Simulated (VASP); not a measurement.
BN: molecular dynamics (part 1 of 3)

BN (P6₃/mmc, 4 atoms in the cell), computed with Kohn-Sham DFT of a periodic cell, PBE, VASP PAW PBE potentials, recommended, no spin polarisation (VASP 6.6.1).

The structure derives from an entry of the Crystallography Open Database.

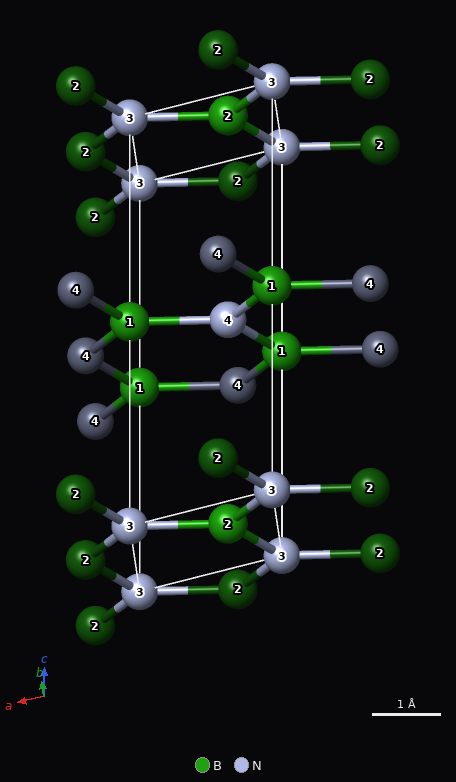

*The structure as given in the input (ball-and-stick view of the reduced cell, seen at an oblique angle; neighbours outside the cell are drawn fainter; atoms are numbered from 1 in the order of the input).*

## INCAR
```
ALGO = Fast ; EDIFF = 1E-5
ENCUT = 520 ; GGA = PE
IBRION = 0 ; ISIF = 2
ISMEAR = 1 ; ISYM = 0
LANGEVIN_GAMMA = 10 10 ; LASPH = True
LCHARG = False ; LREAL = False
LWAVE = False ; MDALGO = 3
NBANDS = 16 ; NELM = 100
NELMIN = 4 ; NSW = 20
POTIM = 1.0 ; PREC = Accurate
RANDOM_SEED = 400497 0 0 ; SIGMA = 0.15
TEBEG = 300.0 ; TEEND = 300.0
```

## KPOINTS
```
k-points
0
Gamma
  6 6 2
```

## POSCAR
```
BN
1.0
    1.2637452600      2.1888710000      0.0000000000
   -1.2637470000      2.1888720100      0.0000000000
    0.0000000000      0.0000000000      6.5655160000
B N
2 2
Direct
    0.0000000000      0.0000000000      0.5000000000
    0.3333000000      0.3334000000      0.0000000000
    0.0000000000      0.0000000000      0.0000000000
    0.3333000000      0.3334000000      0.5000000000
```

Command:
```bash
cat potpaw_PBE.64/B/POTCAR potpaw_PBE.64/N/POTCAR > POTCAR
mpirun -np 1 vasp_std > vasp.out
```

## OSZICAR
```
N       E                     dE             d eps       ncg     rms          rms(c)
DAV:   1     0.387219787540E+02    0.38722E+02   -0.76778E+03  1280   0.926E+02
DAV:   2    -0.357403928879E+02   -0.74462E+02   -0.68311E+02  1752   0.207E+02
DAV:   3    -0.384818270749E+02   -0.27414E+01   -0.27325E+01  1696   0.379E+01
DAV:   4    -0.384976476111E+02   -0.15821E-01   -0.15818E-01  1624   0.318E+00
DAV:   5    -0.384977917507E+02   -0.14414E-03   -0.14412E-03  1632   0.293E-01    0.110E+01
RMM:   6    -0.354420657726E+02    0.30557E+01   -0.45248E+00  1280   0.129E+01    0.495E+00
RMM:   7    -0.352042916509E+02    0.23777E+00   -0.79244E-01  1280   0.629E+00    0.299E+00
RMM:   8    -0.351434161600E+02    0.60875E-01   -0.16847E-01  1280   0.268E+00    0.516E-01
RMM:   9    -0.351374302857E+02    0.59859E-02   -0.22959E-02  1280   0.111E+00    0.186E-01
RMM:  10    -0.351380755712E+02   -0.64529E-03   -0.28271E-03  1280   0.434E-01    0.113E-01
RMM:  11    -0.351378241005E+02    0.25147E-03   -0.30859E-04  1280   0.151E-01    0.351E-02
RMM:  12    -0.351378324204E+02   -0.83199E-05   -0.13816E-04  1280   0.828E-02    0.116E-02
RMM:  13    -0.351378315346E+02    0.88586E-06   -0.10081E-05   947   0.319E-02
      1 T=   309. E= -.34978048E+02 F= -.35137832E+02 E0= -.35138183E+02  EK= 0.15978E+00 SP= 0.00E+00 SK= 0.00E+00
       N       E                     dE             d eps       ncg     rms          rms(c)
DAV:   1    -0.351360138241E+02    0.18186E-02   -0.50967E-01  1552   0.502E+00    0.146E-01
RMM:   2    -0.351362388343E+02   -0.22501E-03   -0.55953E-03  1280   0.625E-01    0.827E-02
RMM:   3    -0.351361960401E+02    0.42794E-04   -0.66329E-04  1280   0.214E-01    0.221E-02
RMM:   4    -0.351362060520E+02   -0.10012E-04   -0.78058E-05  1279   0.741E-02    0.848E-03
RMM:   5    -0.351362075112E+02   -0.14593E-05   -0.12111E-05   955   0.284E-02
      2 T=   315. E= -.34973131E+02 F= -.35136208E+02 E0= -.35136559E+02  EK= 0.16308E+00 SP= 0.00E+00 SK= 0.00E+00
       N       E                     dE             d eps       ncg     rms          rms(c)
DAV:   1    -0.351322212863E+02    0.39848E-02   -0.14404E-02  1712   0.144E+00    0.416E-02
RMM:   2    -0.351324204005E+02   -0.19911E-03   -0.20724E-03  1280   0.340E-01    0.192E-02
RMM:   3    -0.351324280001E+02   -0.75996E-05   -0.12207E-04  1241   0.894E-02    0.145E-02
RMM:   4    -0.351324273557E+02    0.64445E-06   -0.19511E-05   834   0.315E-02
      3 T=   320. E= -.34966779E+02 F= -.35132427E+02 E0= -.35132778E+02  EK= 0.16565E+00 SP= 0.00E+00 SK= 0.00E+00
       N       E                     dE             d eps       ncg     rms          rms(c)
DAV:   1    -0.351278458617E+02    0.45821E-02   -0.11883E-02  1784   0.143E+00    0.219E-02
RMM:   2    -0.351279815216E+02   -0.13566E-03   -0.13780E-03  1280   0.295E-01    0.140E-02
RMM:   3    -0.351279872770E+02   -0.57554E-05   -0.68511E-05  1188   0.735E-02    0.117E-02
RMM:   4    -0.351279859479E+02    0.13290E-05   -0.10982E-05   814   0.242E-02
      4 T=   340. E= -.34952155E+02 F= -.35127986E+02 E0= -.35128336E+02  EK= 0.17583E+00 SP= 0.00E+00 SK= 0.00E+00
       N       E                     dE             d eps       ncg     rms          rms(c)
DAV:   1    -0.351233818091E+02    0.46055E-02   -0.83869E-03  1648   0.142E+00    0.299E-02
RMM:   2    -0.351235389115E+02   -0.15710E-03   -0.15929E-03  1280   0.315E-01    0.201E-02
RMM:   3    -0.351235442927E+02   -0.53811E-05   -0.82285E-05  1217   0.808E-02    0.155E-02
RMM:   4    -0.351235418929E+02    0.23997E-05   -0.13950E-05   802   0.290E-02
      5 T=   340. E= -.34947766E+02 F= -.35123542E+02 E0= -.35123892E+02  EK= 0.17578E+00 SP= 0.00E+00 SK= 0.00E+00
       N       E                     dE             d eps       ncg     rms          rms(c)
DAV:   1    -0.351215460473E+02    0.19982E-02   -0.11371E-02  1624   0.146E+00    0.265E-02
RMM:   2    -0.351216983511E+02   -0.15230E-03   -0.15776E-03  1280   0.315E-01    0.186E-02
RMM:   3    -0.351217032504E+02   -0.48994E-05   -0.79633E-05  1231   0.819E-02    0.138E-02
RMM:   4    -0.351217005825E+02    0.26679E-05   -0.14548E-05   830   0.294E-02
      6 T=   351. E= -.34940192E+02 F= -.35121701E+02 E0= -.35122051E+02  EK= 0.18151E+00 SP= 0.00E+00 SK= 0.00E+00
       N       E                     dE             d eps       ncg     rms          rms(c)
DAV:   1    -0.351197163575E+02    0.19869E-02   -0.65292E-03  1520   0.143E+00    0.165E-02
RMM:   2    -0.351198363949E+02   -0.12004E-03   -0.12154E-03  1280   0.277E-01    0.130E-02
RMM:   3    -0.351198407931E+02   -0.43983E-05   -0.57724E-05  1177   0.693E-02    0.110E-02
RMM:   4    -0.351198384967E+02    0.22965E-05   -0.97113E-06   837   0.228E-02
      7 T=   393. E= -.34916514E+02 F= -.35119838E+02 E0= -.35120189E+02  EK= 0.20332E+00 SP= 0.00E+00 SK= 0.00E+00
       N       E                     dE             d eps       ncg     rms          rms(c)
DAV:   1    -0.351200235887E+02   -0.18280E-03   -0.28543E-02  1464   0.188E+00    0.482E-02
RMM:   2    -0.351202567286E+02   -0.23314E-03   -0.25007E-03  1280   0.398E-01    0.262E-02
RMM:   3    -0.351202602854E+02   -0.35568E-05   -0.13470E-04  1276   0.103E-01    0.183E-02
RMM:   4    -0.351202569229E+02    0.33625E-05   -0.21856E-05   972   0.365E-02
      8 T=   407. E= -.34909697E+02 F= -.35120257E+02 E0= -.35120608E+02  EK= 0.21056E+00 SP= 0.00E+00 SK= 0.00E+00
       N       E                     dE             d eps       ncg     rms          rms(c)
DAV:   1    -0.351215128762E+02   -0.12526E-02   -0.13784E-02  1536   0.166E+00    0.290E-02
RMM:   2    -0.351217038361E+02   -0.19096E-03   -0.19476E-03  1280   0.356E-01    0.201E-02
RMM:   3    -0.351217104980E+02   -0.66618E-05   -0.93045E-05  1265   0.886E-02    0.156E-02
RMM:   4    -0.351217079283E+02    0.25697E-05   -0.14601E-05   874   0.297E-02
      9 T=   413. E= -.34908319E+02 F= -.35121708E+02 E0= -.35122060E+02  EK= 0.21339E+00 SP= 0.00E+00 SK= 0.00E+00
       N       E                     dE             d eps       ncg     rms          rms(c)
DAV:   1    -0.351244749673E+02   -0.27645E-02   -0.18132E-02  1488   0.183E+00    0.314E-02
RMM:   2    -0.351246980947E+02   -0.22313E-03   -0.22873E-03  1280   0.396E-01    0.234E-02
RMM:   3    -0.351247046632E+02   -0.65685E-05   -0.11087E-04  1268   0.996E-02    0.176E-02
RMM:   4    -0.351246997008E+02    0.49624E-05   -0.20627E-05  1008   0.350E-02
     10 T=   439. E= -.34897949E+02 F= -.35124700E+02 E0= -.35125051E+02  EK= 0.22675E+00 SP= 0.00E+00 SK= 0.00E+00
       N       E                     dE             d eps       ncg     rms          rms(c)
DAV:   1    -0.351273642229E+02   -0.26596E-02   -0.79927E-03  1552   0.168E+00    0.243E-02
RMM:   2    -0.351275525225E+02   -0.18830E-03   -0.18925E-03  1280   0.362E-01    0.178E-02
RMM:   3    -0.351275596799E+02   -0.71574E-05   -0.83196E-05  1258   0.854E-02    0.147E-02
RMM:   4    -0.351275571768E+02    0.25031E-05   -0.11171E-05   850   0.272E-02
     11 T=   460. E= -.34889479E+02 F= -.35127557E+02 E0= -.35127905E+02  EK= 0.23808E+00 SP= 0.00E+00 SK= 0.00E+00
       N       E                     dE             d eps       ncg     rms          rms(c)
DAV:   1    -0.351289192930E+02   -0.13596E-02   -0.64193E-03  1528   0.170E+00    0.218E-02
RMM:   2    -0.351291041707E+02   -0.18488E-03   -0.18586E-03  1280   0.344E-01    0.181E-02
RMM:   3    -0.351291112514E+02   -0.70807E-05   -0.85772E-05  1257   0.864E-02    0.155E-02
RMM:   4    -0.351291078895E+02    0.33619E-05   -0.11336E-05   844   0.278E-02
     12 T=   487. E= -.34877438E+02 F= -.35129108E+02 E0= -.35129451E+02  EK= 0.25167E+00 SP= 0.00E+00 SK= 0.00E+00
       N       E                     dE             d eps       ncg     rms          rms(c)
DAV:   1    -0.351293304908E+02   -0.21924E-03   -0.26166E-02  1384   0.210E+00    0.513E-02
RMM:   2    -0.351296423715E+02   -0.31188E-03   -0.32140E-03  1280   0.455E-01    0.246E-02
RMM:   3    -0.351296507313E+02   -0.83598E-05   -0.16024E-04  1271   0.112E-01    0.180E-02
RMM:   4    -0.351296475084E+02    0.32229E-05   -0.23879E-05  1044   0.384E-02
     13 T=   486. E= -.34878173E+02 F= -.35129648E+02 E0= -.35129983E+02  EK= 0.25147E+00 SP= 0.00E+00 SK= 0.00E+00
       N       E                     dE             d eps       ncg     rms          rms(c)
DAV:   1    -0.351282535079E+02    0.13972E-02   -0.17631E-02  1376   0.195E+00    0.275E-02
RMM:   2    -0.351284946903E+02   -0.24118E-03   -0.24291E-03  1280   0.405E-01    0.191E-02
RMM:   3    -0.351285037886E+02   -0.90982E-05   -0.11715E-04  1259   0.999E-02    0.155E-02
RMM:   4    -0.351285003971E+02    0.33915E-05   -0.16809E-05   956   0.328E-02
     14 T=   476. E= -.34882363E+02 F= -.35128500E+02 E0= -.35128827E+02  EK= 0.24614E+00 SP= 0.00E+00 SK= 0.00E+00
       N       E                     dE             d eps       ncg     rms          rms(c)
DAV:   1    -0.351256321977E+02    0.28716E-02   -0.19785E-02  1416   0.196E+00    0.450E-02
RMM:   2    -0.351259094271E+02   -0.27723E-03   -0.28663E-03  1280   0.418E-01    0.237E-02
RMM:   3    -0.351259175457E+02   -0.81186E-05   -0.14644E-04  1272   0.107E-01    0.170E-02
RMM:   4    -0.351259153570E+02    0.21887E-05   -0.22503E-05   979   0.374E-02
     15 T=   444. E= -.34896346E+02 F= -.35125915E+02 E0= -.35126231E+02  EK= 0.22957E+00 SP= 0.00E+00 SK= 0.00E+00
       N       E                     dE             d eps       ncg     rms          rms(c)
DAV:   1    -0.351230147774E+02    0.29028E-02   -0.63692E-03  1680   0.159E+00    0.336E-02
RMM:   2    -0.351231933638E+02   -0.17859E-03   -0.18046E-03  1280   0.347E-01    0.193E-02
RMM:   3    -0.351231996698E+02   -0.63060E-05   -0.83430E-05  1247   0.833E-02    0.154E-02
RMM:   4    -0.351231984485E+02    0.12213E-05   -0.11794E-05   789   0.277E-02
     16 T=   390. E= -.34921320E+02 F= -.35123198E+02 E0= -.35123504E+02  EK= 0.20188E+00 SP= 0.00E+00 SK= 0.00E+00
       N       E                     dE             d eps       ncg     rms          rms(c)
DAV:   1    -0.351198153657E+02    0.33843E-02   -0.66984E-03  1560   0.154E+00    0.413E-02
RMM:   2    -0.351200026295E+02   -0.18726E-03   -0.18945E-03  1280   0.337E-01    0.171E-02
RMM:   3    -0.351200087455E+02   -0.61160E-05   -0.90699E-05  1249   0.831E-02    0.140E-02
RMM:   4    -0.351200082777E+02    0.46788E-06   -0.12424E-05   824   0.276E-02
     17 T=   365. E= -.34931150E+02 F= -.35120008E+02 E0= -.35120303E+02  EK= 0.18886E+00 SP= 0.00E+00 SK= 0.00E+00
       N       E                     dE             d eps       ncg     rms          rms(c)
DAV:   1    -0.351177712971E+02    0.22374E-02   -0.16872E-02  1512   0.168E+00    0.388E-02
RMM:   2    -0.351179766050E+02   -0.20531E-03   -0.21602E-03  1280   0.391E-01    0.269E-02
RMM:   3    -0.351179812888E+02   -0.46837E-05   -0.11210E-04  1271   0.100E-01    0.182E-02
RMM:   4    -0.351179782196E+02    0.30692E-05   -0.21118E-05   983   0.365E-02
     18 T=   368. E= -.34927468E+02 F= -.35117978E+02 E0= -.35118265E+02  EK= 0.19051E+00 SP= 0.00E+00 SK= 0.00E+00
       N       E                     dE             d eps       ncg     rms          rms(c)
DAV:   1    -0.351161421784E+02    0.18391E-02   -0.13425E-02  1608   0.161E+00    0.359E-02
RMM:   2    -0.351163266735E+02   -0.18450E-03   -0.19064E-03  1280   0.361E-01    0.214E-02
RMM:   3    -0.351163332004E+02   -0.65269E-05   -0.94509E-05  1266   0.897E-02    0.150E-02
RMM:   4    -0.351163318999E+02    0.13006E-05   -0.14087E-05   819   0.303E-02
     19 T=   384. E= -.34917979E+02 F= -.35116332E+02 E0= -.35116613E+02  EK= 0.19835E+00 SP= 0.00E+00 SK= 0.00E+00
       N       E                     dE             d eps       ncg     rms          rms(c)
DAV:   1    -0.351148003927E+02    0.15328E-02   -0.42599E-03  1728   0.139E+00    0.341E-02
RMM:   2    -0.351149538303E+02   -0.15344E-03   -0.15458E-03  1280   0.310E-01    0.191E-02
RMM:   3    -0.351149584976E+02   -0.46674E-05   -0.69770E-05  1238   0.759E-02    0.155E-02
RMM:   4    -0.351149573111E+02    0.11866E-05   -0.94934E-06   736   0.251E-02
     20 T=   397. E= -.34909868E+02 F= -.35114957E+02 E0= -.35115234E+02  EK= 0.20509E+00 SP= 0.00E+00 SK= 0.00E+00
```

## Parts of OUTCAR
```
EDIFF = 1E-5
   ENCUT = 520
   GGA = PE
   IBRION = 0
   ISIF = 2
   ISMEAR = 1
   ISYM = 0
   LASPH = True
   LREAL = False
   NELM = 100
   NELMIN = 4
   NSW = 20
   POTIM = 1.0
   PREC = Accurate
   TEBEG = 300.0

 ion  position               nearest neighbor table
   1  0.000  0.000  0.500-   4 1.46   4 1.46   4 1.46
   2  0.333  0.333  0.000-   3 1.46   3 1.46   3 1.46
   3  0.000  0.000  0.000-   2 1.46   2 1.46   2 1.46
   4  0.333  0.333  0.500-   1 1.46   1 1.46   1 1.46

IMPORTANT INFORMATION: All symmetrisations will be switched off!
NOSYMM: (Re-)initialisation of all symmetry stuff for point group C_1.

----------------------------------------------------------------------------------------

                                     Primitive cell

  volume of cell :      36.3228

  direct lattice vectors                    reciprocal lattice vectors
     1.263745260  2.188871000  0.000000000     0.395649176  0.228428367  0.000000000
    -1.263747000  2.188872010  0.000000000    -0.395648994  0.228428053  0.000000000
     0.000000000  0.000000000  6.565516000     0.000000000  0.000000000  0.152310953

  length of vectors
     2.527490522  2.527492266  6.565516000     0.456856421  0.456856106  0.152310953

  position of ions in fractional coordinates (direct lattice)
     0.000000000  0.000000000  0.500000000
     0.333300000  0.333400000  0.000000000
     0.000000000  0.000000000  0.000000000
     0.333300000  0.333400000  0.500000000

  ion indices of the primitive-cell ions
   primitive index   ion index
                 1           1
                 2           2
                 3           3
                 4           4

----------------------------------------------------------------------------------------

 KPOINTS: k-points

Automatic generation of k-mesh.
 Grid dimensions read from file:
 generate k-points for:    6    6    2

 Generating k-lattice:

  Cartesian coordinates                     Fractional coordinates (reciprocal lattice)
     0.065941529  0.038071395  0.000000000     0.166666667  0.000000000  0.000000000
    -0.065941499  0.038071342  0.000000000     0.000000000  0.166666667  0.000000000
     0.000000000  0.000000000  0.076155477     0.000000000  0.000000000  0.500000000

  Length of vectors
     0.076142737  0.076142684  0.076155477

  Shift w.r.t. Gamma in fractional coordinates (k-lattice)
     0.000000000  0.000000000  0.000000000

 Subroutine IBZKPT returns following result:
 ===========================================

 Found     40 irreducible k-points:

 Following reciprocal coordinates:
            Coordinates               Weight
  0.000000  0.000000  0.000000      1.000000
  0.166667  0.000000  0.000000      2.000000
  0.166667  0.166667  0.000000      2.000000
  0.000000  0.166667  0.000000      2.000000
  0.333333 -0.000000  0.000000      2.000000
  0.333333  0.333333  0.000000      2.000000
  0.000000  0.333333  0.000000      2.000000
  0.500000  0.000000  0.000000      1.000000
  0.500000  0.500000  0.000000      1.000000
  0.000000  0.500000  0.000000      1.000000
  0.333333  0.166667  0.000000      2.000000
  0.166667  0.333333  0.000000      2.000000
 -0.166667  0.166667  0.000000      2.000000
  0.500000  0.166667  0.000000      2.000000
  0.333333  0.500000  0.000000      2.000000
 -0.166667  0.333333  0.000000      2.000000
  0.333333 -0.166667  0.000000      2.000000
 -0.166667  0.500000  0.000000      2.000000
  0.500000 -0.333333  0.000000      2.000000
 -0.333333  0.333333  0.000000      2.000000
  0.000000  0.000000  0.500000      1.000000
  0.166667  0.000000  0.500000      2.000000
  0.166667  0.166667  0.500000      2.000000
  0.000000  0.166667  0.500000      2.000000
 [... further k-points ...]
```

Cost: the PBE dynamics run behind this (4 atoms in its input) took 2.3 min on one MPI rank of Intel Xeon Platinum 8259CL (Skylake/Cascade Lake). The host was shared with other jobs.
